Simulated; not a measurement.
# Single-point calculation of GdSF (part 1 of 2)

System: GdSF (P4/nmm, 24 atoms in the cell).
Method: DFT PBE+U, scalar-relativistic, plane waves, PAW, Ueff = 4 eV on Gd f, spin-polarised.

The structure derives from an entry of the Crystallography Open Database. It belongs to a series of runs on one base structure; here: the perfect crystal in a cell of 24 atoms. Figures and captions count atoms from 1; the log counts them from 0 in places.

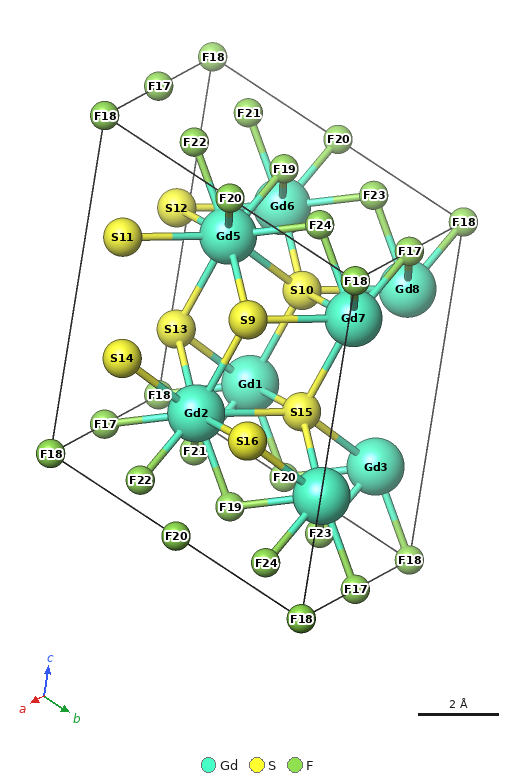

Fig. 1: The structure as given in the input (ball-and-stick view of the cell of the calculation, seen slightly off an axis; atoms are numbered from 1 in the order of the input). An atom can appear more than once, as a periodic image.

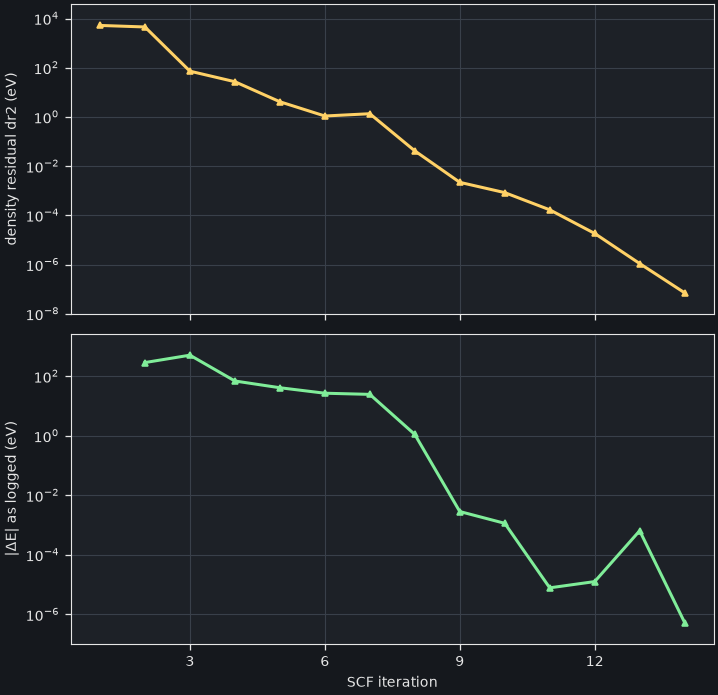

Fig. 2: Convergence of the self-consistent field: density residual dr2 and size of the energy change against the SCF iteration. The residual falls almost steadily, with no more than small rises.

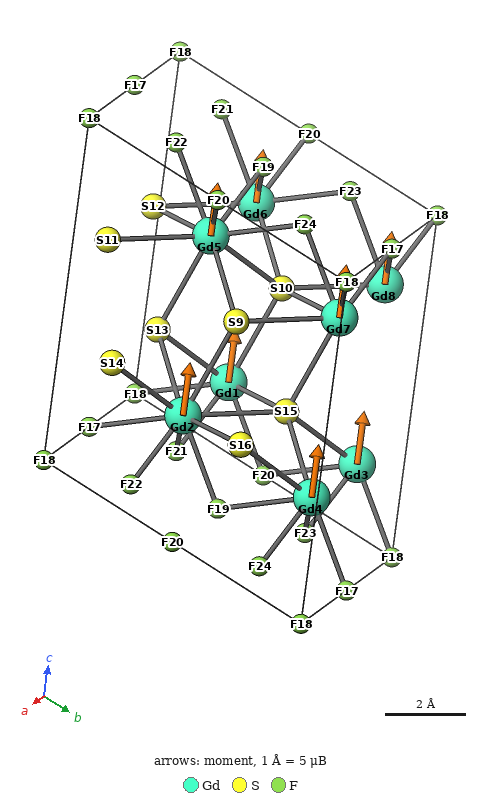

Fig. 3: Magnetic moments of the sites as orange arrows (ball-and-stick view of the cell of the calculation, seen slightly off an axis; atoms are numbered from 1 in the order of the input); small moments hardly show. The run is collinear, so the axis drawn is arbitrary. Site moments: all 8 Gd atoms (6.92 μB). They are counted near the atoms and needn't add up to the moment of the cell.

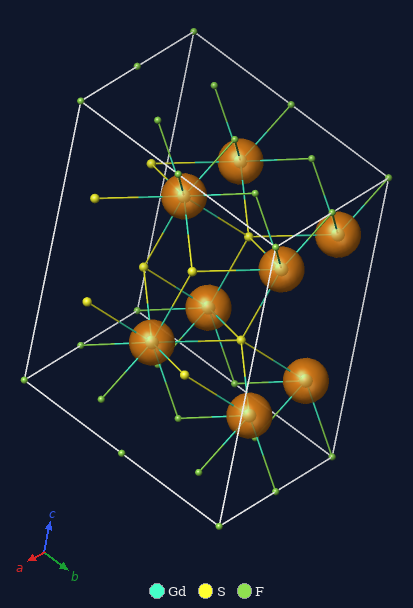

Fig. 4: Isosurface of the spin density (up minus down) at +1 e/Å³ (orange), seen slightly off an axis. Sticks mark near contacts. The outline is the calculation cell. The cell of the calculation (24 atoms) carries 56.0 μB net. In a PAW calculation such maps are meaningful between the atoms, not at the nuclei.

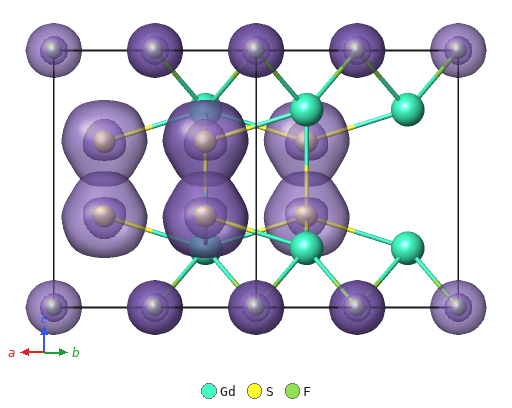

Fig. 5: Isosurface of the electron localisation function at 0.75 (purple), seen along [110]. Core shells and regions of very low density are left out. Sticks mark near contacts. The outline is the calculation cell. Values along the shortest contacts: Gd–S (2.86 Å): the ELF peaks at about 0.90 in the valence shell of S, 0.9 Å from its nucleus, and drops to about 0.15 between the two atoms.

The input and output of the run follow.

Input file
```yaml
crystal:
  lattice:
    - [0.0, -7.705289238, 0.0]
    - [7.705289238, 0.0, 0.0]
    - [-3.852644619, 3.852644619, 6.9267394262]
  atoms:
    - { symbol: Gd, position: [0.1152590269, 0.3652590269, 0.2305180537], spin: 7.61 }
    - { symbol: Gd, position: [0.6152590269, 0.3652590269, 0.2305180537], spin: 7.61 }
    - { symbol: Gd, position: [0.1152590269, 0.8652590269, 0.2305180537], spin: 7.61 }
    - { symbol: Gd, position: [0.6152590269, 0.8652590269, 0.2305180537], spin: 7.61 }
    - { symbol: Gd, position: [0.6347409731, 0.3847409731, 0.7694819463], spin: 7.61 }
    - { symbol: Gd, position: [0.1347409731, 0.3847409731, 0.7694819463], spin: 7.61 }
    - { symbol: Gd, position: [0.6347409731, 0.8847409731, 0.7694819463], spin: 7.61 }
    - { symbol: Gd, position: [0.1347409731, 0.8847409731, 0.7694819463], spin: 7.61 }
    - { symbol: S, position: [0.8222680379, 0.5722680379, 0.6445360757] }
    - { symbol: S, position: [0.3222680379, 0.5722680379, 0.6445360757] }
    - { symbol: S, position: [0.8222680379, 0.0722680379, 0.6445360757] }
    - { symbol: S, position: [0.3222680379, 0.0722680379, 0.6445360757] }
    - { symbol: S, position: [0.4277319621, 0.1777319621, 0.3554639243] }
    - { symbol: S, position: [0.9277319621, 0.1777319621, 0.3554639243] }
    - { symbol: S, position: [0.4277319621, 0.6777319621, 0.3554639243] }
    - { symbol: S, position: [0.9277319621, 0.6777319621, 0.3554639243] }
    - { symbol: F, position: [0.5, 0.0, 0.0] }
    - { symbol: F, position: [0.0, 0.0, 0.0] }
    - { symbol: F, position: [0.5, 0.5, 0.0] }
    - { symbol: F, position: [0.0, 0.5, 0.0] }
    - { symbol: F, position: [0.25, 0.25, 0.0] }
    - { symbol: F, position: [0.75, 0.25, 0.0] }
    - { symbol: F, position: [0.25, 0.75, 0.0] }
    - { symbol: F, position: [0.75, 0.75, 0.0] }
basis:
  ecutwfc: 420
  xc_grid: 2
kpoints:
  mp_grid: { grid: [2, 2, 2], shift: [0.0, 0.0, 0.0] }
hamiltonian:
  xc: pbe
  hubbard: { sites: [{ species: Gd, l: f, u_eff: 4.0 }] }
scf:
  occupations: { method: gaussian, width: 0.02 }
  lower_state_search: "off"
output:
  forces: true
  stress: true
  eigenvalues: true
  populations: true
  write_density: true
  write_potential: true
  elf: true
  volumetric_format: npy
magnetization:
  spin_polarized: true
```

Launched with:
```bash
dft run input.yaml --threads 8 --pin off --max-ram 14336MiB --backend cpu --events-out ev --progress --plain --runs-dir out
```

Output
```
Gd: projections on atomic orbitals take those of the free atom [Kr 4d10] 4f7 5s2 5p6 5d1 6s2, of charge +0.00 (hamiltonian.pseudopotentials.projection_atoms); the dataset's partial waves leave at most 2.5e-4 of an orbital's norm unspanned inside its sphere
S: projections on atomic orbitals take those of the free atom [Ne] 3s2 3p4, of charge +0.00 (hamiltonian.pseudopotentials.projection_atoms); the dataset's partial waves leave at most 1.6e-7 of an orbital's norm unspanned inside its sphere
F: projections on atomic orbitals take those of the free atom [He] 2s2 2p5, of charge +0.00 (hamiltonian.pseudopotentials.projection_atoms); the dataset's partial waves leave at most 1.6e-8 of an orbital's norm unspanned inside its sphere
Engine: dft, x86_64-unknown-linux-gnu
Pseudopotentials: kind: paw
Pseudopotential: Gd, paw, valence charge 18, recommended cutoff 420 eV (normal), Gd.paw
Pseudopotential: S, paw, valence charge 6, recommended cutoff 420 eV (normal), S.paw
Pseudopotential: F, paw, valence charge 7, recommended cutoff 420 eV (normal), F.paw
Functional definition: PBE
  parameter kappa = 0.804
  parameter beta = 0.06672455060314922
  exchange = pbe_x(kappa = kappa, mu = beta*pi^2/3)
  correlation = pbe_c(beta = beta)
Crystal: 24 atoms, lattice volume = 411.251 Å³
Basis set: ecut = 420 eV, 8059 PW (Γ), exchange–correlation on 108×108×120 points (8 copies of the dense FFT grid, shifted against one another)
Bands: 186, of which v1, the nominal top of the filled ones, is band 124 counted from 1 (123 counted from 0)
Symmetry: 64 space group operations
Space group: P4/nmm (ITA 129), of the structure as read, at distance tolerance 7.4e-5 Å
Magnetic group: BNS 129.411 (UNI 1071), of the structure as read, at distance tolerance 7.4e-5 Å
k-points: 4 of 8
Non-local potential: Gd, projectors of the file, l = 0: 3, l = 1: 2, l = 2: 2, l = 3: 3
Non-local potential: S, projectors of the file, l = 0: 2, l = 1: 2, l = 2: 2
Non-local potential: F, projectors of the file, l = 0: 2, l = 1: 2, l = 2: 1
PAW form: soft (Blöchl's): semilocal exchange-correlation on the pseudo side does not see the compensation charge
PAW one-centre angular grid: Gd, 590 points (default); XC on 64 Gauss nodes
PAW one-centre angular grid: S, 110 points (default); XC on 64 Gauss nodes
PAW one-centre angular grid: F, 110 points (default); XC on 64 Gauss nodes
Initial density: superposition of atomic densities (chi_scale 0.1, normalization cell, long waves kept (reshape's long-wave potential 0.93 eV rms))
Starting moments: Σ|m| = 60.88 μB on 8 of 24 sites
Initial wavefunctions: pseudopotential atomic-orbital guess
Functional: x = pbe(κ = 0.804, μ = 0.2195149727645171), c = pbe(β = 0.06672455060314922)
SCF iter   1: F=—  HF=-88589.659184 eV  |F-HF|=—  |Δ(HF+E_count)|=         —  Δρ=6.28e-1 (↑3.72e-1 ↓6.28e-1)  dr2=5.23e3  dr2_m=1.48e2  M=9.276 μB ∫|m|=11.618 μB  β_m=0.30  ethr=3.10e-3  ⟨swp⟩=6.1  Hψ=5837  notcnv=0  defer=4
preconditioner: auto → Kerker (q_TF=auto, 2.508 Å⁻¹)  [metal: Δε(μ)=0.017 eV  Ē_g=12.761 eV  σ=0.020 eV  W_gap=0.45  n_scr=120 (ndim 8)  ℏωp=27.9 eV  f_vac=0.000  D(μ)=147.13/eV (n_scr^D=3616)]
spin=Collinear: Kerker preconditioning applied to the charge; magnetization (m = ρ↑ − ρ↓) channel mixes plain (no charge-response kernel on spin).
SCF iter   2: F=—  HF=-88877.263113 eV  |F-HF|=—  |Δ(HF+E_count)|=    2.88e2  Δρ=7.01e-1 (↑7.01e-1 ↓3.72e-1)  dr2=4.53e3  dr2_m=1.25e2  M=10.207 μB ∫|m|=10.537 μB  β_m=0.30  ethr=3.10e-3  ⟨swp⟩=23.1  Hψ=13256  notcnv=0  defer=240
preconditioner: auto → Resta (q_TF=auto, 2.508 Å⁻¹)  ε∞=3.6  [insulator: Δε(μ)=0.055 eV  Ē_g=16.764 eV  σ=0.020 eV  W_gap=0.63  n_scr=120 (ndim 8)  ℏωp=26.9 eV  f_vac=0.000  D(μ)=57.02/eV (n_scr^D=862)  ε∞_Penn≈3.6]
spin=Collinear: Resta preconditioning applied to the charge; magnetization (m = ρ↑ − ρ↓) channel mixes plain (no charge-response kernel on spin).
SCF iter   3: F=—  HF=-88367.038306 eV  |F-HF|=—  |Δ(HF+E_count)|=    5.10e2  Δρ=3.27e-1 (↑2.78e-1 ↓3.27e-1)  dr2=7.24e1  dr2_m=3.19e2  M=56.000 μB ∫|m|=57.062 μB  β_m=1.00  ethr=3.10e-3  ⟨swp⟩=9.4  Hψ=8587  notcnv=0  defer=225
SCF iter   4: F=—  HF=-88297.805728 eV  |F-HF|=—  |Δ(HF+E_count)|=    6.92e1  Δρ=6.31e-2 (↑4.37e-2 ↓6.31e-2)  dr2=2.70e1  dr2_m=1.48e0  M=56.000 μB ∫|m|=57.294 μB  β_m=1.00  ethr=3.10e-3  ⟨swp⟩=4.2  Hψ=3674  notcnv=0  defer=225
SCF iter   5: F=—  HF=-88338.907211 eV  |F-HF|=—  |Δ(HF+E_count)|=    4.11e1  Δρ=2.00e-2 (↑1.83e-2 ↓2.00e-2)  dr2=4.14e0  dr2_m=9.34e-3  M=56.000 μB ∫|m|=57.062 μB  β_m=0.30  ethr=3.10e-3  ⟨swp⟩=4.5  Hψ=3352  notcnv=0  defer=225
Mixer restart at iter 5: flushing history
spin-set hold released at iteration 5 (site moments contracting): the magnetisation degrees of freedom join the quasi-Newton model from the next iteration; the mixer history was flushed
SCF iter   6: F=—  HF=-88365.826668 eV  |F-HF|=—  |Δ(HF+E_count)|=    2.69e1  Δρ=1.06e-2 (↑1.04e-2 ↓1.06e-2)  dr2=1.09e0  dr2_m=4.45e-3  M=56.000 μB ∫|m|=56.977 μB  β_m=0.65  ethr=1.67e-3  ⟨swp⟩=4.4  Hψ=3280  notcnv=0  defer=227
SCF iter   7: F=—  HF=-88390.466529 eV  |F-HF|=—  |Δ(HF+E_count)|=    2.46e1  Δρ=1.43e-2 (↑1.43e-2 ↓5.12e-3)  dr2=1.35e0  dr2_m=9.17e-2  M=56.000 μB ∫|m|=56.937 μB  β_m=0.53  ethr=4.39e-4  ⟨swp⟩=7.0  Hψ=4735  notcnv=0  defer=224
SCF iter   8: F=—  HF=-88389.360746 eV  |F-HF|=—  |Δ(HF+E_count)|=    1.11e0  Δρ=2.84e-3 (↑2.84e-3 ↓1.64e-3)  dr2=4.18e-2  dr2_m=6.88e-3  M=56.000 μB ∫|m|=56.943 μB  β_m=0.76  ethr=4.39e-4  ⟨swp⟩=5.6  Hψ=3661  notcnv=0  defer=223
SCF iter   9: F=—  HF=-88389.363607 eV  |F-HF|=—  |Δ(HF+E_count)|=   2.86e-3  Δρ=5.84e-4 (↑5.84e-4 ↓5.49e-4)  dr2=2.20e-3  dr2_m=4.67e-4  M=56.000 μB ∫|m|=56.942 μB  β_m=0.88  ethr=1.69e-5  ⟨swp⟩=4.4  Hψ=3173  notcnv=0  defer=223
SCF iter  10: F=—  HF=-88389.364760 eV  |F-HF|=—  |Δ(HF+E_count)|=   1.15e-3  Δρ=2.78e-4 (↑2.78e-4 ↓2.76e-4)  dr2=8.40e-4  dr2_m=8.99e-6  M=56.000 μB ∫|m|=56.943 μB  β_m=0.83  ethr=8.86e-7  ⟨swp⟩=2.0  Hψ=2500  notcnv=0  defer=223
SCF iter  11: F=—  HF=-88389.364752 eV  |F-HF|=—  |Δ(HF+E_count)|=   7.83e-6  Δρ=1.23e-4 (↑1.16e-4 ↓1.23e-4)  dr2=1.68e-4  dr2_m=1.31e-6  M=56.000 μB ∫|m|=56.944 μB  β_m=0.86  ethr=3.39e-7  ⟨swp⟩=2.0  Hψ=2183  notcnv=0  defer=223
SCF iter  12: F=—  HF=-88389.364765 eV  |F-HF|=—  |Δ(HF+E_count)|=   1.27e-5  Δρ=3.09e-5 (↑3.02e-5 ↓3.09e-5)  dr2=1.84e-5  dr2_m=4.24e-7  M=56.000 μB ∫|m|=56.945 μB  β_m=0.86  ethr=6.77e-8  ⟨swp⟩=2.0  Hψ=2189  notcnv=0  defer=223
SCF iter  13: F=—  HF=-88389.365413 eV  |F-HF|=—  |Δ(HF+E_count)|=   6.48e-4  Δρ=8.75e-6 (↑8.75e-6 ↓8.07e-6)  dr2=1.10e-6  dr2_m=7.09e-9  M=56.000 μB ∫|m|=56.945 μB  β_m=0.92  ethr=7.41e-9  ⟨swp⟩=2.1  Hψ=1995  notcnv=0  defer=223
SCF iter  14: F=-88389.365413 eV  HF=-88389.365413 eV  |F-HF|=2.69e-8  |Δ(HF+E_count)|=   5.34e-7  Δρ=2.36e-6 (↑1.90e-6 ↓2.36e-6)  dr2=7.11e-8  dr2_m=8.49e-10  M=56.000 μB ∫|m|=56.944 μB  ethr=4.03e-11  ⟨swp⟩=19.5  Hψ=14731  notcnv=0
SCF 1 converged in 14 iterations: F = -88389.365413 eV  dr2 = 7.11e-8
  greatest PAW one-centre occupation: 0.999 electrons in one spin orbital (limit 2), on the Gd atom at site 7 (counted from 0), in its partial waves of l = 0
SCF converged after 14 iterations
Magnetization: 56.0000 μB (152.0000 up, 96.0000 down)
Absolute magnetization: 56.9443 μB (∫|ρ↑−ρ↓|, with the PAW one-centre terms)
Spin contamination: 0.0752 ħ² per cell (⟨S²⟩ above its minimum at these occupations)
Per-site moments (μB) at R_I (Å): [(6.917529438517393, 1.0320986952946707), (6.917529438517393, 1.0320986952946707), (6.917529438517394, 1.0320986952946705), (6.917529438517395, 1.0320986952946705), (6.917529438517394, 1.0320986952946707), (6.917529438517393, 1.0320986952946707), (6.917529438517392, 1.0320986952946705), (6.917529438517392, 1.0320986952946705), (-0.04480416541242756, 1.179091348805586), (-0.04480416541242838, 1.179091348805586), (-0.04480416541242925, 1.1790913488055863), (-0.0448041654124294, 1.1790913488055863), (-0.04480416541242982, 1.1790913488055863), (-0.044804165412429535, 1.1790913488055863), (-0.04480416541242977, 1.1790913488055863), (-0.0448041654124298, 1.1790913488055863), (-0.005312442241873186, 1.0320986952946707), (-0.005312442241873203, 1.0320986952946707), (-0.005312442241872437, 1.0320986952946705), (-0.005312442241872388, 1.0320986952946705), (-0.005312442241872388, 1.0320986952946707), (-0.005312442241872553, 1.0320986952946707), (-0.0053124422418718556, 1.0320986952946705), (-0.005312442241872044, 1.0320986952946705)]
Free energy (F): -88389.365413 eV
Harris-Foulkes:  -88389.365413 eV  (|F-HF|=2.69e-8)
Internal energy: -88389.365413 eV  (E = F + TS)
E sigma→0 (E₀):  -88389.365413 eV
Fermi energy:    11.330814 eV
```

Timing: the PBE+U single point behind this (24 atoms in its input) took 7.9 s on 8 threads of Intel Xeon 6975P-C (Granite Rapids), with a peak memory of 2.6 GiB. The host was shared with other jobs. The program was a development build.
